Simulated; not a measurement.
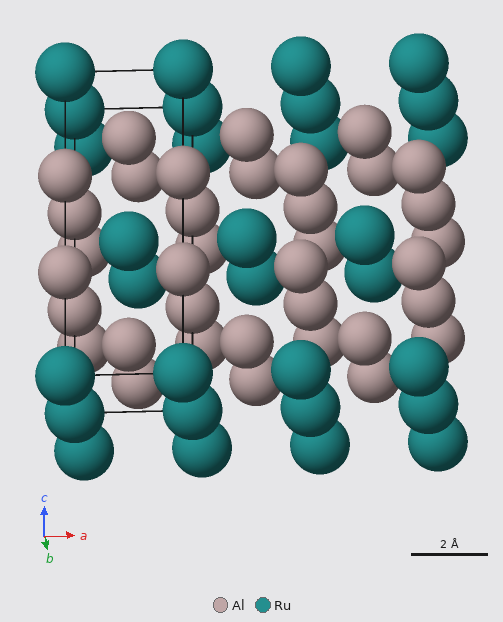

Fig. 1: The input geometry (spheres-only view of the cell 2 times as large as that of the calculation, set on its symmetry axes, repeated 3 × 2 × 1, seen at an oblique angle).

## Al2Ru: single-point calculation

- system: Al2Ru (I4/mmm, 3 atoms in the cell)
- method: DFT PBEsol, scalar-relativistic, plane waves, PAW, no spin polarisation

The structure derives from a Materials Project entry.

### The input
```yaml
crystal:
  lattice:
    - [-1.56042162, 1.56042162, 4.22180559]
    - [1.56042162, -1.56042162, 4.22180559]
    - [1.56042162, 1.56042162, -4.22180559]
  atoms:
    - { symbol: Al, position: [0.65920219, 0.65920219, 0.0] }
    - { symbol: Al, position: [0.34079781, 0.34079781, 0.0] }
    - { symbol: Ru, position: [0.0, 0.0, 0.0] }
basis:
  ecutwfc: 420
kpoints:
  mp_grid: { grid: [8, 8, 8] }
hamiltonian:
  xc: pbesol
scf:
  occupations: { method: gaussian, width: 0.1 }
output:
  forces: true
  stress: true
  eigenvalues: true
```

Run on 1 thread of Intel Xeon (Granite Rapids), 64 GiB of memory available, shared host.

Command:
```bash
dft run input.yaml --threads 1 --pin off --max-ram 2560MiB --backend cpu --events-out ev --progress --plain --runs-dir out
```

### The program's output
```
basis.fft_grid_basis auto: the FFT boxes are laid along the combinations [[1, 0, 1], [0, 1, 1], [0, 0, 1]] of the cell's own vectors, 3.121, 3.121 and 4.764 Å long. The dense box has 24×24×32 points. Along the cell's own vectors, as sized, it would have 32×32×32, 1.78 times as many. Of the 16 symmetry operations that the crystal satisfies within crystal.symmetry.tolerance (time reversal apart; of a slab, those that keep its plane) the dense box along the cell's own vectors carries 16, and the one as laid loses 12 of those. basis.fft_grid_basis: typed keeps the cell's own vectors: state it where this run's energies or levels are differenced outside the engine with another run's, or held beside a run that keeps those vectors.
Engine: dft, x86_64-unknown-linux-gnu
Pseudopotentials: kind: paw
Pseudopotential: Al, paw, valence charge 3, recommended cutoff 420 eV (normal), Al.paw
Pseudopotential: Ru, paw, valence charge 16, recommended cutoff 420 eV (normal), Ru.paw
Functional definition: PBEsol
  exchange = pbesol_x
  correlation = pbesol_c
Crystal: 3 atoms, lattice volume = 41.119 Å³
Basis set: ecut = 420 eV, 795 PW (Γ), FFT grids on a1+a3, a2+a3, a3, exchange–correlation on 48×48×64 points (8 copies of the dense FFT grid, shifted against one another)
Bands: 15, of which v1, the nominal top of the filled ones, is band 11 counted from 1 (10 counted from 0)
Symmetry: 16 space group operations
Space group: I4/mmm (ITA 139), of the structure as read, at distance tolerance 3.5e-5 Å
k-points: 59 of 512
Non-local potential: Al, projectors of the file, l = 0: 2, l = 1: 2, l = 2: 1
Non-local potential: Ru, projectors of the file, l = 0: 3, l = 1: 2, l = 2: 2, l = 3: 1
PAW form: soft (Blöchl's): semilocal exchange-correlation on the pseudo side does not see the compensation charge
PAW frozen core: Al, regenerated for the run's functional, and the local potential with it (the file was generated under x = pbe(κ = 0.804, μ = 0.2195149727645171), c = pbe(β = 0.06672455060314922))
PAW frozen core: Ru, regenerated for the run's functional, and the local potential with it (the file was generated under x = pbe(κ = 0.804, μ = 0.2195149727645171), c = pbe(β = 0.06672455060314922))
PAW one-centre angular grid: Al, 110 points (default); XC on 64 Gauss nodes
PAW one-centre angular grid: Ru, 590 points (default); XC on 64 Gauss nodes
Initial density: superposition of atomic densities (neutral atoms: chi_scale 0, normalization atom), corrected by the library's trained network
Initial wavefunctions: pseudopotential atomic-orbital guess
Functional: x = pbesol(κ = 0.804, μ = 0.12345679012345678), c = pbesol(β = 0.046)
SCF iter   1: F=—  HF=-6867.579457 eV  |F-HF|=—  |Δ(HF+E_count)|=         —  Δρ=8.18e-3  dr2=3.50e-2  ethr=1.77e-3  ⟨swp⟩=5.2  Hψ=4763  notcnv=0
preconditioner: auto → none  [insulator: Δε(μ)=0.407 eV  Ē_g=7.315 eV  σ=0.100 eV  W_gap=0.58  n_scr=10 (ndim 8)  ℏωp=21.7 eV  f_vac=0.000  D(μ)=0.29/eV (n_scr^D=0)  ε∞_Penn≈9.8]
SCF iter   2: F=—  HF=-6867.573388 eV  |F-HF|=—  |Δ(HF+E_count)|=   6.07e-3  Δρ=2.02e-3  dr2=1.62e-3  ethr=1.59e-4  ⟨swp⟩=1.0  Hψ=1367  notcnv=0
SCF iter   3: F=—  HF=-6867.573095 eV  |F-HF|=—  |Δ(HF+E_count)|=   2.93e-4  Δρ=5.16e-4  dr2=6.66e-5  ethr=7.38e-6  ⟨swp⟩=2.3  Hψ=1276  notcnv=0
SCF iter   4: F=—  HF=-6867.573089 eV  |F-HF|=—  |Δ(HF+E_count)|=   5.81e-6  Δρ=4.30e-5  dr2=4.64e-7  ethr=3.03e-7  ⟨swp⟩=1.9  Hψ=1115  notcnv=0
iter 5 did not close the SCF: its close was put off for the readings that it lacked (scf_convergence_deferred on its scf_iter line)
SCF iter   5: F=-6867.573089 eV  HF=-6867.573089 eV  |F-HF|=4.21e-9  |Δ(HF+E_count)|=   3.60e-8  Δρ=8.94e-6  dr2=1.66e-8  ethr=2.11e-9  ⟨swp⟩=2.1  Hψ=1489  notcnv=0
SCF iter   6: F=-6867.573089 eV  HF=-6867.573089 eV  |F-HF|=1.61e-9  |Δ(HF+E_count)|=  9.15e-10  Δρ=2.00e-6  dr2=2.37e-9  ethr=7.57e-11  ⟨swp⟩=2.0  Hψ=2920  notcnv=0
SCF 1 converged in 6 iterations: F = -6867.573089 eV  dr2 = 2.37e-9
  greatest PAW one-centre occupation: 0.999 electrons in one spin orbital (limit 2), on the Ru atom at site 2 (counted from 0), in its partial waves of l = 0
SCF converged after 6 iterations
Free energy (F): -6867.573089 eV
Harris-Foulkes:  -6867.573089 eV  (|F-HF|=1.61e-9)
Internal energy: -6867.571558 eV  (E = F + TS)
E sigma→0 (E₀):  -6867.572323 eV
Entropy (-TS):   -0.001531 eV (-0.510 meV/atom)
Fermi energy:    14.045295 eV
--- Per-component energies (eV) ---
  E_band       = -145.707552
  E_kinetic    = 566.636201
  E_local      = -2145.396246  (includes V_loc(G=0)·N_el)
  E_nonlocal   = 366.023598
  E_hartree    = 799.224625
  E_xc         = -271.102731
  E_vxc        = -300.656727  (∫ρ·V_xc dr)
  E_paw        = -4309.864780  (= ΣΔE_a)
  E_vpaw       = -230.764116  (= ΣTr[D̂ρ^β])
  E_aug_tail   = -0.000193  (compensation charges beyond the density's cutoff)
  E_ewald      = -1873.383606
  E_core_change = 0.291574  (= ΣΔE_core)
  E_smearing   = -0.001531  (= −TS)
  E_closure    = 0.000000  (closes the sum)
  Σ components = -6867.573089   (vs F -6867.573089, Δ=0.00e0)
--- Forces (eV/Å), atoms counted from 1 ---
  atom   1  Al     0.00000000     0.00000000    -0.06313711
  atom   2  Al    -0.00000000     0.00000000     0.06313711
  atom   3  Ru     0.00000000     0.00000000     0.00000000
  max |Σ_I F_I| component: 2.78e-17 eV/Å
--- Stress (GPa, compression-positive) ---
       -0.175422       0.000000      -0.000000
        0.000000      -0.175422      -0.000000
       -0.000000      -0.000000      -0.945370
  P = ⅓ Tr σ = -0.4321 GPa (-4.321 kbar)
--- Band table (eV; the first three rows and the last of 59) ---
  k-point 0: bands = ["-58.4942", "-28.5363", "-28.5363", "-28.4677", "3.0975", "8.5824", "10.1876", "12.0251", "12.0251", "12.0279", "13.0667", "16.4034", "18.6577", "20.1187", "20.1187"]
  k-point 1: bands = ["-58.4917", "-28.5548", "-28.5536", "-28.4638", "3.6064", "9.0122", "10.4162", "10.9197", "11.4015", "12.4302", "13.4763", "16.3330", "17.5759", "18.3625", "19.4974"]
  k-point 2: bands = ["-58.4855", "-28.5977", "-28.5953", "-28.4547", "5.0362", "9.7126", "10.2090", "10.3933", "11.1209", "11.4559", "14.1543", "16.4130", "16.7105", "17.6259", "17.9111"]
  k-point 58: bands = ["-58.4942", "-28.5364", "-28.5364", "-28.4701", "4.9292", "5.5816", "10.0271", "11.3843", "12.4603", "12.4603", "13.0922", "17.1610", "17.1610", "20.2878", "20.4616"]
```

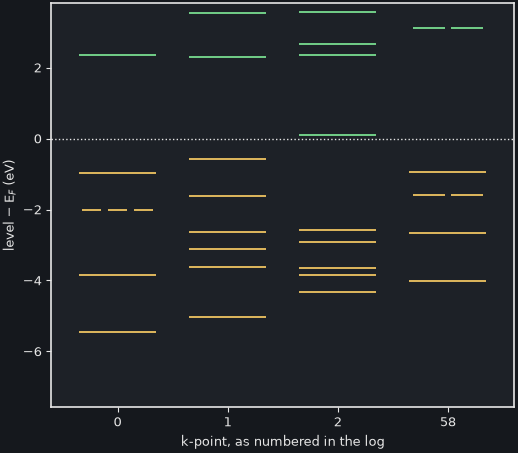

Fig. 2: Kohn–Sham levels near the Fermi level (dotted) at the few k-points that the log prints; levels within 0.02 eV of each other stand side by side. The system is metallic on the full mesh.

### Key numbers

| quantity | value |
| --- | --- |
| outcome | converged |
| space group (tolerance 0.01 Å) | I4/mmm (139) |
| electrons treated | 22 |
| free energy | −6867.5731 eV |
| Fermi energy | 14.045 eV |
| gap on the k-point mesh | none (metallic) |
| pressure | −0.43 GPa |
| largest force (length of the vector) | 0.063 eV/Å |
| wall time | 1.1 s |
| peak memory | 0.38 GiB |
